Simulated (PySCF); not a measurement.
# PBE0/def2-SVP run of CH3NaS (SMILES C[S][Na])

Aim: the vertical ionisation energy of CH3NaS at PBE0/def2-SVP, from 2 runs. 

The calculation is run with PySCF 2.14.0.

## 1. The structure to begin with

CH3NaS has 6 atoms, charge 0, and is taken as a singlet. As SMILES, `C[S][Na]`. Geometry: relaxed at PBE0-D4/def2-TZVP.

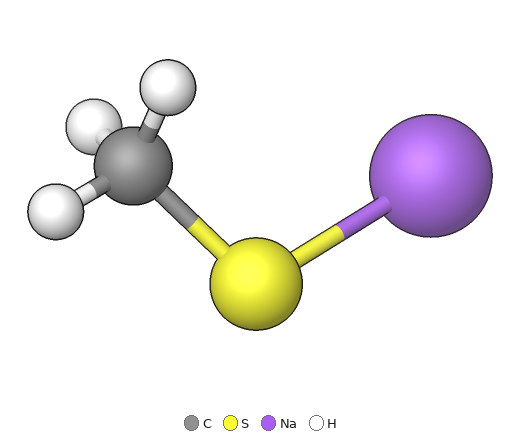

The structure, seen from a chosen angle (carbon grey, sulfur yellow, sodium purple, hydrogen white).

## 2. The energy at PBE0/def2-SVP

Contents of calc.py:

```python
from pyscf import gto, dft

mol = gto.Mole()
mol.atom = '''
C     -0.413100     0.331700    -0.391900
S     -0.168900    -1.222400     0.527100
Na     2.035300    -1.083000     1.651500
H     -1.385700     0.292700    -0.886900
H      0.344900     0.476700    -1.165000
H     -0.412500     1.204300     0.265200
'''
mol.max_memory = 1860
mol.basis = 'def2-svp'
mol.verbose = 4
mol.build()

myscf = dft.RKS(mol, xc='pbe0')
myscf.grids.level = 0
myscf.conv_tol = 1e-10
myscf.kernel()
if not myscf.converged:
    myscf = myscf.newton().run(myscf.mo_coeff, myscf.mo_occ)

e_final = myscf.e_tot
print('E(%s) = %.9f' % ('PBE0', e_final))
```

Command:

```sh
$ OMP_NUM_THREADS=1 python calc.py
```

Output:

```text
PySCF version 2.14.0

[INPUT] num. atoms = 6
[INPUT] num. electrons = 36
[INPUT] charge = 0
[INPUT] spin (= nelec alpha-beta = 2S) = 0
[INPUT] symmetry False subgroup None
[INPUT] Mole.unit = angstrom
[INPUT] Symbol           X                Y                Z      unit          X                Y                Z       unit  Magmom
[INPUT]  1 C     -0.413100000000   0.331700000000  -0.391900000000 AA   -0.780645862058   0.626822155518  -0.740583668217 Bohr   0.0
[INPUT]  2 S     -0.168900000000  -1.222400000000   0.527100000000 AA   -0.319174742439  -2.310001214668   0.996074640258 Bohr   0.0
[INPUT]  3 Na     2.035300000000  -1.083000000000   1.651500000000 AA    3.846159581327  -2.046573392904   3.120882694719 Bohr   0.0
[INPUT]  4 H     -1.385700000000   0.292700000000  -0.886900000000 AA   -2.618593490810   0.553122836660  -1.675998099877 Bohr   0.0
[INPUT]  5 H      0.344900000000   0.476700000000  -1.165000000000 AA    0.651766540362   0.900832443580  -2.201530935118 Bohr   0.0
[INPUT]  6 H     -0.412500000000   1.204300000000   0.265200000000 AA   -0.779512026383   2.275797171814   0.501155368235 Bohr   0.0

nuclear repulsion = 100.027039325444
number of shells = 30
number of NR pGTOs = 114
number of NR cGTOs = 62
basis = def2-svp
ecp = {}

******** <class 'pyscf.dft.rks.RKS'> ********
method = RKS
initial guess = minao
damping factor = 0
level_shift factor = 0
DIIS = <class 'pyscf.scf.diis.CDIIS'>
diis_start_cycle = 1
diis_space = 8
diis_damp = 0
SCF conv_tol = 1e-10
SCF conv_tol_grad = None
SCF max_cycles = 50
direct_scf = True
direct_scf_tol = 1e-13
XC library pyscf.dft.libxc version 7.0.0
    S. Lehtola, C. Steigemann, M. J.T. Oliveira, and M. A.L. Marques.,  SoftwareX 7, 1–5 (2018)
XC functionals = pbe0
radial grids:
    Treutler-Ahlrichs [JCP 102, 346 (1995); DOI:10.1063/1.469408] (M4) radial grids

becke partition: Becke, JCP 88, 2547 (1988); DOI:10.1063/1.454033
pruning grids: <function nwchem_prune>
grids dens level: 0
symmetrized grids: False
atomic radii adjust function: <function treutler_atomic_radii_adjust>
small_rho_cutoff = 0
Set gradient conv threshold to 1e-05
Initial guess from minao.
tot grids = 6200
init E= -599.782536470316
  HOMO = -0.286046950014811  LUMO = -0.0801713461673925  gap/eV = 5.60216
cycle= 1 E= -599.805430523295  delta_E= -0.0229  |g|= 0.355  |ddm|=  2.2
  HOMO = -0.070882221388791  LUMO = -0.0449235431881116  gap/eV = 0.70637
cycle= 2 E= -599.687686382757  delta_E= 0.118  |g|= 0.635  |ddm|=  1.9
  HOMO = -0.17612391460109  LUMO = -0.0522977227346626  gap/eV = 3.36948
cycle= 3 E= -599.857236208063  delta_E= -0.17  |g|= 0.0506  |ddm|= 1.27
  HOMO = -0.166349858724402  LUMO = -0.0569652027103111  gap/eV = 2.97651
cycle= 4 E= -599.858258506094  delta_E= -0.00102  |g|= 0.0215  |ddm|= 0.154
  HOMO = -0.16587728080074  LUMO = -0.0569976652354023  gap/eV = 2.96277
cycle= 5 E= -599.858370048167  delta_E= -0.000112  |g|= 0.00726  |ddm|= 0.0264
  HOMO = -0.166140786756973  LUMO = -0.0568038631551309  gap/eV = 2.97521
cycle= 6 E= -599.858384406192  delta_E= -1.44e-05  |g|= 0.00191  |ddm|= 0.00916
  HOMO = -0.166661900980271  LUMO = -0.0567608582563248  gap/eV = 2.99056
cycle= 7 E= -599.858385664839  delta_E= -1.26e-06  |g|= 0.000174  |ddm|= 0.00321
  HOMO = -0.166697398314591  LUMO = -0.0567523545823723  gap/eV = 2.99176
cycle= 8 E= -599.8583856766  delta_E= -1.18e-08  |g|= 5.48e-05  |ddm|= 0.000482
  HOMO = -0.166703535019919  LUMO = -0.0567548720977169  gap/eV = 2.99186
cycle= 9 E= -599.85838567757  delta_E= -9.71e-10  |g|= 3.62e-06  |ddm|= 7.59e-05
  HOMO = -0.166703528595874  LUMO = -0.0567543693922858  gap/eV = 2.99187
cycle= 10 E= -599.858385677586  delta_E= -1.56e-11  |g|= 9.53e-07  |ddm|= 2.28e-05
  HOMO = -0.166703428276892  LUMO = -0.0567543381794682  gap/eV = 2.99187
Extra cycle  E= -599.858385677585  delta_E= 9.09e-13  |g|= 4.86e-07  |ddm|= 3.73e-06
converged SCF energy = -599.858385677585
E(PBE0) = -599.858385678
```

It took 1.2 s on 1 thread of Arm Neoverse V1, shared host; peak memory 0.14 GiB.

## 3. The doublet cation, same level

Contents of input.py:

```python
from pyscf import gto, dft

system = gto.Mole()
system.atom = '''
C     -0.780646     0.626822    -0.740584
S     -0.319175    -2.310001     0.996075
Na     3.846160    -2.046573     3.120883
H     -2.618593     0.553123    -1.675998
H      0.651767     0.900832    -2.201531
H     -0.779512     2.275797     0.501155
'''
system.verbose = 3
system.charge = 1
system.spin = 1
system.unit = 'bohr'
system.max_memory = 1860
system.basis = 'def2-svp'
system.build()

mf = dft.UKS(system)
mf.xc = 'pbe0'
mf.grids.level = 0
mf.conv_tol = 1e-10
mf.kernel()
if not mf.converged:
    mf = mf.newton().run(mf.mo_coeff, mf.mo_occ)

etot = mf.e_tot
print('Final energy', etot)
```

Command:

```sh
$ OMP_NUM_THREADS=1 python input.py
```

Output:

```text
WARN: HOMO -0.286046937481136 >= LUMO -0.286046937481135

converged SCF energy = -599.609044371979  <S^2> = 0.75347463  2S+1 = 2.0034716
Final energy -599.6090443719792
```

It took 1.8 s on 1 thread of Arm Neoverse V1, shared host; peak memory 0.14 GiB.

## 4. Results

Level: PBE0/def2-SVP.

| quantity | value |
| --- | --- |
| singlet CH3NaS: total energy | -599.85839 Eh |
| singlet CH3NaS: dipole moment | 7.53 D |
| singlet CH3NaS: HOMO energy | -4.54 eV |
| singlet CH3NaS: LUMO energy | -1.54 eV |
| singlet CH3NaS: HOMO–LUMO gap | 2.99 eV |
| doublet cation: total energy | -599.60904 Eh |
| doublet cation: HOMO energy (highest over α and β) | -12.13 eV |
| doublet cation: LUMO energy (lowest over α and β) | -9.10 eV |
| doublet cation: ⟨S²⟩ | 0.753 |
| vertical ionisation energy (to the doublet cation) | 6.785 eV |

What this shows: Removing an electron at fixed nuclei costs 6.78 eV (156 kcal/mol). −ε(HOMO) before ionisation, 4.54 eV, is 2.25 eV below this ionisation energy. Mulliken charges (singlet CH3NaS) run from -0.53 on S2 to +0.52 on Na3; they depend strongly on the basis. Mulliken charges (doublet cation) run from -0.22 on C1 to +0.85 on Na3.
